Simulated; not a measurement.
**AlH2+ (triplet): one geometry, many settings at angle H2–Al1–H3 = 70.5°**

What do other methods and options give for AlH2+ (triplet) at this geometry, and how long do they take?

Method: the settings change from run to run; program: unnamed code, Gaussian basis.

14 further runs of the same task are left out: 9 that didn't finish, 5 set aside as unsound or not needed.

**1. The geometry**

The geometry derives from a PBE0/def2-TZVP stationary point (not a proven minimum). One angle is set to the value named; bond lengths are kept.

3 atoms, charge 1, spin multiplicity 3.

Atoms are counted from 1 here; the program's logs count them from 0.

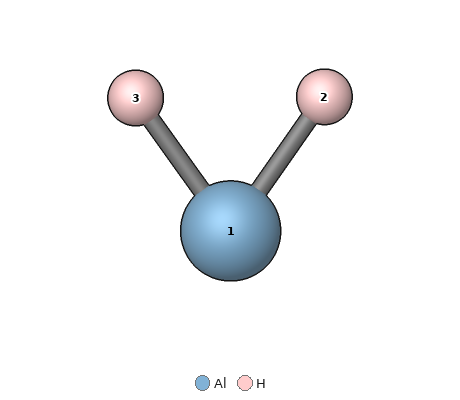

The structure; aluminium light blue, hydrogen pink; atoms are numbered from 1 in the order of the file.

**2. BCCD(T) on UHF/6-31G***

The input, in.yaml:

```yaml
crystal:
  periodic: [false, false, false]
  atoms:
    - {symbol: Al, position_ang: [0.000000, 0.000000, -0.097774]}
    - {symbol: H, position_ang: [0.000000, 0.993964, 1.308653]}
    - {symbol: H, position_ang: [0.000000, -0.993964, 1.308653]}
basis:
  gaussian: {orbitals: "6-31G*"}
total_charge: 1
magnetization: {spin_polarized: true, initial_magnetization: 2}
correlation: {method: bccd_t, electrons: outside_noble_gas}
output: {forces: true}
```

On the command line:

```console
dft run in.yaml --threads 1 --pin off --events-out ev --progress --plain --max-ram 2393MiB
```

Log, shortened:

```text
Functional definition: HF
  name "HF"
  cite "Fock, Z. Phys. 61, 126 (1930) doi:10.1007/BF01340294"
  parent pbe
[...]
229 factors; integrals over basis functions are off by at most 6.3e-4 eV
[...]
mean field -6603.36975535 eV, -242.6693625845 hartree, gradient 3.8e-6 eV, S^2 2.040006; 0 other end points of the search recorded, 0 dependent functions left out
5 core orbitals not correlated: weight in the atoms' cores, before any rotation towards them, 1.000 or more for the frozen orbitals, at most 0.000 for the correlated occupied ones
reference -6603.36975535 eV, -242.6693625845 hartree; 3, 1 occupied and 15, 17 virtual orbitals, 229 factors
second order -0.71047765 eV of doubles, -0.00000000 eV of singles
cycle   1  -0.93902800 eV  change   -2.3e-1 eV  update   5.3e-2
[...]
cycle  12  -1.12188417 eV  change   -5.0e-7 eV  update   4.1e-7
perturbative correction -0.01921187 eV, -0.0007060231 hartree
[...]
Total energy: -6604.51085139 eV, -242.7112970904 hartree
Atom 0 at     0.000000     0.000000    -0.097774 Å, force     0.000000     0.000000    -0.408226 eV/Å
Atom 1 at     0.000000     0.993964     1.308653 Å, force    -0.000000     0.092869     0.204113 eV/Å
Atom 2 at     0.000000    -0.993964     1.308653 Å, force    -0.000000    -0.092869     0.204113 eV/Å
Dipole moment:    -0.000000    -0.000000     0.010892 e Å
```

Wall time 0.39 s (1 thread of Arm Neoverse V2, shared host).

From the report: ⟨S²⟩ of the determinant 2.040 (pure triplet: 2.00); correlation -1.1411 eV; largest double amplitude 0.11.

**3. CCSDT(Q) on ROHF/6-31G***

in.yaml: that of step 2 with these lines changed.

```diff
@@ -9,4 +9,3 @@
 total_charge: 1
-magnetization: {spin_polarized: true, initial_magnetization: 2}
-correlation: {method: bccd_t, electrons: outside_noble_gas}
-output: {forces: true}
+magnetization: {spin_polarized: false, initial_magnetization: 2}
+correlation: {method: ccsdt_q, electrons: valence}
```

Same command.

Log:

```text
Functional definition: HF
  name "HF"
  cite "Fock, Z. Phys. 61, 126 (1930) doi:10.1007/BF01340294"
  parent pbe
  exchange = exact_x
  correlation = 0
390 factors; integrals over basis functions are off by at most 2.2e-7 eV
mean field evaluation 1: about -6602.8000 eV, gradient 4.4e0 eV
mean field evaluation 2: about -6602.8031 eV, gradient 4.4e0 eV
mean field evaluation 4: about -6603.0694 eV, gradient 3.8e-1 eV
mean field evaluation 8: about -6603.0755 eV, gradient 5.8e-3 eV
mean field evaluation 16: about -6601.4282 eV, gradient 8.1e0 eV
mean field -6603.07553454 eV, -242.6585501690 hartree, gradient 9.5e-6 eV, S^2 2.000000; 2 other end points of the search recorded, 0 dependent functions left out
mean field evaluation 32: about -6603.3698 eV, gradient 2.8e-4 eV
5 core orbitals not correlated: weight in the atoms' cores, before any rotation towards them, 1.000 or more for the frozen orbitals, at most 0.000 for the correlated occupied ones
reference -6603.07553454 eV, -242.6585501690 hartree; 3, 1 occupied and 15, 17 virtual orbitals, 390 factors
second order -0.83709031 eV of doubles, -0.15725617 eV of singles
cycle   1  -1.24938033 eV  change   -2.5e-1 eV  update   5.5e-2
cycle   2  -1.42162637 eV  change   -1.7e-1 eV  update   2.8e-2
cycle   3  -1.44008251 eV  change   -1.8e-2 eV  update   9.3e-3
cycle   4  -1.44415462 eV  change   -4.1e-3 eV  update   2.4e-3
cycle   5  -1.44356605 eV  change    5.9e-4 eV  update   8.7e-4
cycle   6  -1.44337742 eV  change    1.9e-4 eV  update   2.8e-4
cycle   7  -1.44354139 eV  change   -1.6e-4 eV  update   8.1e-5
cycle   8  -1.44347229 eV  change    6.9e-5 eV  update   2.2e-5
cycle   9  -1.44346980 eV  change    2.5e-6 eV  update   6.9e-6
cycle  10  -1.44347208 eV  change   -2.3e-6 eV  update   2.3e-6
cycle  11  -1.44347212 eV  change   -4.8e-8 eV  update   8.1e-7
cycle  12  -1.44347150 eV  change    6.3e-7 eV  update   3.4e-7
cycle  13  -1.44347158 eV  change   -8.6e-8 eV  update   1.3e-7
perturbative correction -0.00012659 eV, -0.0000046520 hartree
Total energy: -6604.51913271 eV, -242.7116014232 hartree
```

Wall time 0.88 s (1 thread of Arm Neoverse V2, shared host).

From the report: correlation -1.4436 eV; T1 0.039; largest double amplitude 0.11.

**4. CCSDT(Q)/B on ROHF/6-31G***

in.yaml: that of step 3 with these lines changed.

```diff
@@ -7,5 +7,7 @@
 basis:
-  gaussian: {orbitals: "6-31G*"}
+  gaussian: {orbitals: "6-31G*", fitting: {mean_field: def2-universal-jkfit}}
 total_charge: 1
 magnetization: {spin_polarized: false, initial_magnetization: 2}
-correlation: {method: ccsdt_q, electrons: valence}
+correlation: {method: ccsdt_q_b, electrons: outside_noble_gas, diis_vectors: 1}
+accuracy: high
+scf: {lower_state_search: full}
```

The command is unchanged.

Log:

```text
Functional definition: HF
  name "HF"
  cite "Fock, Z. Phys. 61, 126 (1930) doi:10.1007/BF01340294"
  parent pbe
  exchange = exact_x
  correlation = 0
164 factors; integrals over basis functions are off by at most 1.1e-1 eV
mean field evaluation 1: about -6602.8034 eV, gradient 4.4e0 eV
mean field evaluation 2: about -6603.0484 eV, gradient 1.1e0 eV
mean field evaluation 4: about -6603.0734 eV, gradient 2.1e-1 eV
mean field evaluation 8: about -6602.8033 eV, gradient 4.4e0 eV
mean field evaluation 16: about -6601.4294 eV, gradient 8.0e0 eV
mean field evaluation 32: about -6588.3782 eV, gradient 2.5e1 eV
mean field -6603.07548494 eV, -242.6585483461 hartree, gradient 4.3e-9 eV, S^2 2.000000; 6 other end points of the search recorded, 0 dependent functions left out
5 core orbitals not correlated: weight in the atoms' cores, before any rotation towards them, 1.000 or more for the frozen orbitals, at most 0.000 for the correlated occupied ones
reference -6603.07548494 eV, -242.6585483461 hartree; 3, 1 occupied and 15, 17 virtual orbitals, 164 factors
second order -0.83579384 eV of doubles, -0.15721029 eV of singles
cycle   1  -1.24945688 eV  change   -2.5e-1 eV  update   5.5e-2
cycle   2  -1.42186115 eV  change   -1.7e-1 eV  update   2.8e-2
cycle   3  -1.44140877 eV  change   -2.0e-2 eV  update   9.4e-3
cycle   4  -1.44771418 eV  change   -6.3e-3 eV  update   4.1e-3
cycle   5  -1.44609930 eV  change    1.6e-3 eV  update   1.2e-3
cycle   6  -1.44477642 eV  change    1.3e-3 eV  update   6.1e-4
cycle   7  -1.44429434 eV  change    4.8e-4 eV  update   2.6e-4
cycle   8  -1.44395349 eV  change    3.4e-4 eV  update   1.4e-4
cycle   9  -1.44385047 eV  change    1.0e-4 eV  update   6.9e-5
cycle  10  -1.44379074 eV  change    6.0e-5 eV  update   4.0e-5
cycle  11  -1.44378038 eV  change    1.0e-5 eV  update   1.9e-5
cycle  12  -1.44378190 eV  change   -1.5e-6 eV  update   1.0e-5
cycle  13  -1.44378698 eV  change   -5.1e-6 eV  update   4.9e-6
cycle  14  -1.44379201 eV  change   -5.0e-6 eV  update   2.8e-6
cycle  15  -1.44379449 eV  change   -2.5e-6 eV  update   1.5e-6
cycle  16  -1.44379624 eV  change   -1.7e-6 eV  update   9.1e-7
cycle  17  -1.44379660 eV  change   -3.7e-7 eV  update   4.6e-7
cycle  18  -1.44379662 eV  change   -1.7e-8 eV  update   2.5e-7
cycle  19  -1.44379652 eV  change    9.8e-8 eV  update   1.2e-7
cycle  20  -1.44379641 eV  change    1.1e-7 eV  update   7.4e-8
cycle  21  -1.44379635 eV  change    6.0e-8 eV  update   4.1e-8
cycle  22  -1.44379634 eV  change    1.3e-8 eV  update   2.4e-8
cycle  23  -1.44379632 eV  change    1.8e-8 eV  update   1.5e-8
cycle  24  -1.44379630 eV  change    1.5e-8 eV  update   8.4e-9
cycle  25  -1.44379629 eV  change    7.8e-9 eV  update   3.4e-9
cycle  26  -1.44379629 eV  change   8.2e-10 eV  update  8.3e-10
cycle  27  -1.44379629 eV  change   2.0e-10 eV  update  3.2e-10
perturbative correction -0.00012682 eV, -0.0000046607 hartree
Total energy: -6604.51940805 eV, -242.7116115419 hartree
```

Run time: 1 s. Hardware: 1 thread of Arm Neoverse V2, shared host.

From the report: correlation -1.4439 eV; T1 0.039; largest double amplitude 0.11.

**5. HF/STO-3G**

The input, in.yaml:

```yaml
crystal:
  periodic: [false, false, false]
  atoms:
    - {symbol: Al, position_ang: [0.000000, 0.000000, -0.097774]}
    - {symbol: H, position_ang: [0.000000, 0.993964, 1.308653]}
    - {symbol: H, position_ang: [0.000000, -0.993964, 1.308653]}
basis:
  gaussian: {orbitals: STO-3G}
total_charge: 1
magnetization: {spin_polarized: true, initial_magnetization: 2}
hamiltonian: {xc: hf}
accuracy: high
output: {orbitals: {seedname: orbitals}}
```

Launched as before.

Log:

```text
Functional definition: HF
  name "HF"
  cite "Fock, Z. Phys. 61, 126 (1930) doi:10.1007/BF01340294"
  parent pbe
  exchange = exact_x
  correlation = 0
163 factors; integrals over basis functions are off by at most 1.2e-8 eV
mean field evaluation 1: about -6525.7234 eV, gradient 7.3e0 eV
mean field evaluation 2: about -6525.7386 eV, gradient 7.3e0 eV
mean field evaluation 4: about -6526.5070 eV, gradient 8.1e-1 eV
mean field evaluation 8: about -6526.5187 eV, gradient 1.3e-6 eV
mean field -6526.51871239 eV, -239.8451388472 hartree, gradient 1.6e-8 eV, S^2 2.054133; 0 other end points of the search recorded, 0 dependent functions left out
reference -6526.51871239 eV, -239.8451388472 hartree; 8, 6 occupied and 3, 5 virtual orbitals, 163 factors
Total energy: -6526.51871239 eV, -239.8451388472 hartree
```

Run time: 0.06 s. Hardware: 1 thread of Arm Neoverse V2, shared host.

From the report: ⟨S²⟩ of the determinant 2.054 (pure triplet: 2.00).

**6. CCSDT(Q)/B on UHF/def2-TZVP**

in.yaml: that of step 5 with these lines changed.

```diff
@@ -7,7 +7,6 @@
 basis:
-  gaussian: {orbitals: STO-3G}
+  gaussian: {orbitals: def2-TZVP}
 total_charge: 1
 magnetization: {spin_polarized: true, initial_magnetization: 2}
-hamiltonian: {xc: hf}
+correlation: {method: ccsdt_q_b, electrons: outside_noble_gas}
 accuracy: high
-output: {orbitals: {seedname: orbitals}}
```

Launched as before.

Log, shortened:

```text
Functional definition: HF
  name "HF"
  cite "Fock, Z. Phys. 61, 126 (1930) doi:10.1007/BF01340294"
  parent pbe
[...]
748 factors; integrals over basis functions are off by at most 3.5e-9 eV
[...]
mean field -6603.99247082 eV, -242.6922469558 hartree, gradient 2.0e-8 eV, S^2 2.042157; 0 other end points of the search recorded, 0 dependent functions left out
5 core orbitals not correlated: weight in the atoms' cores, before any rotation towards them, 1.000 or more for the frozen orbitals, at most 0.000 for the correlated occupied ones
reference -6603.99247082 eV, -242.6922469558 hartree; 3, 1 occupied and 41, 43 virtual orbitals, 748 factors
second order -1.01853395 eV of doubles, -0.00000000 eV of singles
cycle   1  -1.27468114 eV  change   -2.6e-1 eV  update   5.6e-2
[...]
cycle  21  -1.51805720 eV  change  -6.5e-11 eV  update  1.4e-10
perturbative correction -0.00028757 eV, -0.0000105681 hartree
Total energy: -6605.51081559 eV, -242.7480450968 hartree
```

Wall time 9.5 s (1 thread of Arm Neoverse V2, shared host).

From the report: ⟨S²⟩ of the determinant 2.042 (pure triplet: 2.00); correlation -1.5183 eV; T1 0.026; largest double amplitude 0.10.

**7. NEVPT4(SD)(4,4)/6-31G***

The input, in.yaml:

```yaml
crystal:
  periodic: [false, false, false]
  atoms:
    - {symbol: Al, position_ang: [0.000000, 0.000000, -0.097774]}
    - {symbol: H, position_ang: [0.000000, 0.993964, 1.308653]}
    - {symbol: H, position_ang: [0.000000, -0.993964, 1.308653]}
basis:
  gaussian: {orbitals: "6-31G*"}
total_charge: 1
magnetization: {spin_polarized: false, initial_magnetization: 2}
correlation: {method: fic_nevpt4_sd, electrons: outside_noble_gas, active_space: {window: {electrons: 4, orbitals: 4}, states: [{multiplicity: 3, weights: [0.5, 0.5, 1]}]}}
```

Same command.

Log, shortened:

```text
Functional definition: HF
  name "HF"
  cite "Fock, Z. Phys. 61, 126 (1930) doi:10.1007/BF01340294"
  parent pbe
[...]
390 factors; integrals over basis functions are off by at most 2.2e-7 eV
[...]
mean field -6603.07553454 eV, -242.6585501690 hartree, gradient 9.5e-6 eV, S^2 2.000000; 2 other end points of the search recorded, 0 dependent functions left out
reference -6603.07553454 eV, -242.6585501690 hartree; 8, 6 occupied and 15, 17 virtual orbitals, 390 factors
state -6602.88325434 eV, -242.6514840020 hartree
state -6600.19481244 eV, -242.5526855844 hartree
state -6599.24841725 eV, -242.5179062028 hartree
state -6602.88325434 eV, -242.6514840020 hartree; corrected -6604.41868417 eV, -242.7079100075 hartree
state -6600.19481244 eV, -242.5526855844 hartree; corrected -6601.01822305 eV, -242.5829453662 hartree
state -6599.24841725 eV, -242.5179062028 hartree; corrected -6599.69088549 eV, -242.5341666108 hartree
Total energy: -6601.20466955 eV, -242.5897971488 hartree
```

Wall time 0.39 s (1 thread of Arm Neoverse V2, shared host).

From the report: 8 determinants; active occupations (of the averaged states) 1.75, 0.76, 0.76, 0.73.

**8. HF/aug-cc-pVDZ**

The input, in.yaml:

```yaml
crystal:
  periodic: [false, false, false]
  atoms:
    - {symbol: Al, position_ang: [0.000000, 0.000000, -0.097774]}
    - {symbol: H, position_ang: [0.000000, 0.993964, 1.308653]}
    - {symbol: H, position_ang: [0.000000, -0.993964, 1.308653]}
basis:
  gaussian: {orbitals: aug-cc-pVDZ}
total_charge: 1
magnetization: {spin_polarized: true, initial_magnetization: 2}
hamiltonian: {xc: hf}
accuracy: high
output: {orbitals: {seedname: orbitals}}
```

The command is unchanged.

Log:

```text
Functional definition: HF
  name "HF"
  cite "Fock, Z. Phys. 61, 126 (1930) doi:10.1007/BF01340294"
  parent pbe
  exchange = exact_x
  correlation = 0
864 factors; integrals over basis functions are off by at most 3.6e-9 eV
mean field evaluation 1: about -6603.2219 eV, gradient 6.1e0 eV
mean field evaluation 2: about -6603.2239 eV, gradient 6.1e0 eV
mean field evaluation 4: about -6603.8644 eV, gradient 6.9e-1 eV
mean field evaluation 8: about -6603.8755 eV, gradient 4.3e-4 eV
mean field -6603.87550916 eV, -242.6879486941 hartree, gradient 7.3e-9 eV, S^2 2.042054; 0 other end points of the search recorded, 0 dependent functions left out
reference -6603.87550916 eV, -242.6879486941 hartree; 8, 6 occupied and 37, 39 virtual orbitals, 864 factors
Total energy: -6603.87550916 eV, -242.6879486941 hartree
```

Run time: 0.45 s. Hardware: 1 thread of Arm Neoverse V2, shared host.

From the report: ⟨S²⟩ of the determinant 2.042 (pure triplet: 2.00).

**9. CCSD(T) on ROHF/def2-mTZVP**

The input, in.yaml:

```yaml
crystal:
  periodic: [false, false, false]
  atoms:
    - {symbol: Al, position_ang: [0.000000, 0.000000, -0.097774]}
    - {symbol: H, position_ang: [0.000000, 0.993964, 1.308653]}
    - {symbol: H, position_ang: [0.000000, -0.993964, 1.308653]}
basis:
  gaussian: {orbitals: def2-mTZVP}
total_charge: 1
magnetization: {spin_polarized: false, initial_magnetization: 2}
correlation: {method: ccsd_t, electrons: valence, diis_vectors: 1}
accuracy: high
scf: {lower_state_search: light}
```

Launched as before.

Log, shortened:

```text
Functional definition: HF
  name "HF"
  cite "Fock, Z. Phys. 61, 126 (1930) doi:10.1007/BF01340294"
  parent pbe
[...]
471 factors; integrals over basis functions are off by at most 3.6e-9 eV
[...]
mean field -6603.47127080 eV, -242.6730932082 hartree, gradient 6.7e-8 eV, S^2 2.000000; 2 other end points of the search recorded, 0 dependent functions left out
[...]
5 core orbitals not correlated: weight in the atoms' cores, before any rotation towards them, 1.000 or more for the frozen orbitals, at most 0.000 for the correlated occupied ones
reference -6603.47127080 eV, -242.6730932082 hartree; 3, 1 occupied and 20, 22 virtual orbitals, 471 factors
second order -0.81264692 eV of doubles, -0.16999830 eV of singles
cycle   1  -1.23550819 eV  change   -2.5e-1 eV  update   5.4e-2
[...]
cycle  30  -1.40622972 eV  change  -2.1e-10 eV  update  1.4e-10
perturbative correction -0.02126915 eV, -0.0007816267 hartree
Total energy: -6604.89876966 eV, -242.7255528239 hartree
```

Wall time 0.42 s (1 thread of Arm Neoverse V2, shared host).

From the report: correlation -1.4275 eV; T1 0.039; largest double amplitude 0.11.

**10. HF/def2-SVP**

The input, in.yaml:

```yaml
crystal:
  periodic: [false, false, false]
  atoms:
    - {symbol: Al, position_ang: [0.000000, 0.000000, -0.097774]}
    - {symbol: H, position_ang: [0.000000, 0.993964, 1.308653]}
    - {symbol: H, position_ang: [0.000000, -0.993964, 1.308653]}
basis:
  gaussian: {orbitals: def2-SVP}
total_charge: 1
magnetization: {spin_polarized: false, initial_magnetization: 2}
hamiltonian: {xc: hf}
scf: {lower_state_search: off}
output: {orbitals: {seedname: orbitals}}
```

Same command.

Log:

```text
Functional definition: HF
  name "HF"
  cite "Fock, Z. Phys. 61, 126 (1930) doi:10.1007/BF01340294"
  parent pbe
  exchange = exact_x
  correlation = 0
these checks for a lower state are left out or cut short: stability, starts, cluster_reference, orbital_swaps, neighbouring_geometries, increment
264 factors; integrals over basis functions are off by at most 8.6e-4 eV
mean field evaluation 1: about -6601.0286 eV, gradient 4.8e0 eV
mean field evaluation 2: about -6601.0319 eV, gradient 4.8e0 eV
mean field evaluation 4: about -6601.3303 eV, gradient 3.5e-1 eV
mean field evaluation 8: about -6601.3350 eV, gradient 8.4e-3 eV
mean field -6601.33497159 eV, -242.5945856604 hartree, gradient 1.1e-6 eV, S^2 2.000000; 0 other end points of the search recorded, 0 dependent functions left out
reference -6601.33497159 eV, -242.5945856604 hartree; 8, 6 occupied and 20, 22 virtual orbitals, 264 factors
Total energy: -6601.33497159 eV, -242.5945856604 hartree
Checks for a lower state left out: stability, starts, cluster_reference, orbital_swaps, neighbouring_geometries, increment
```

Wall time 0.09 s (1 thread of Arm Neoverse V2, shared host).

**11. The runs in one table**

```
                                          level         correlated  functions  energy (eV)    time
                          BCCD(T) on UHF/6-31G*  outside noble gas         23   -6604.5109  0.39 s
                        CCSDT(Q) on ROHF/6-31G*            valence         23   -6604.5191  0.88 s
                      CCSDT(Q)/B on ROHF/6-31G*  outside noble gas         23   -6604.5194     1 s
                                      HF/STO-3G                            11   -6526.5187  0.06 s
                    CCSDT(Q)/B on UHF/def2-TZVP  outside noble gas         49   -6605.5108   9.5 s
NEVPT4(SD)(4,4)/6-31G* (mean of several states)  outside noble gas         23   -6601.2047  0.39 s
                                 HF/aug-cc-pVDZ                            45   -6603.8755  0.45 s
                     CCSD(T) on ROHF/def2-mTZVP            valence         28   -6604.8988  0.42 s
                                    HF/def2-SVP                            28   -6601.3350  0.09 s
```

**12. Outcome**

| quantity | value |
| --- | --- |
| runs | 9 |
| quickest | HF/STO-3G, 0.06 s |
| slowest | CCSDT(Q)/B on UHF/def2-TZVP, 9.5 s |

What this shows: Total energies in different bases, with other cores or another treatment of relativity can't be set against each other. CCSDT(Q)/B on UHF/def2-TZVP took 159 times as long as HF/STO-3G; the jobs differ in more than the method.
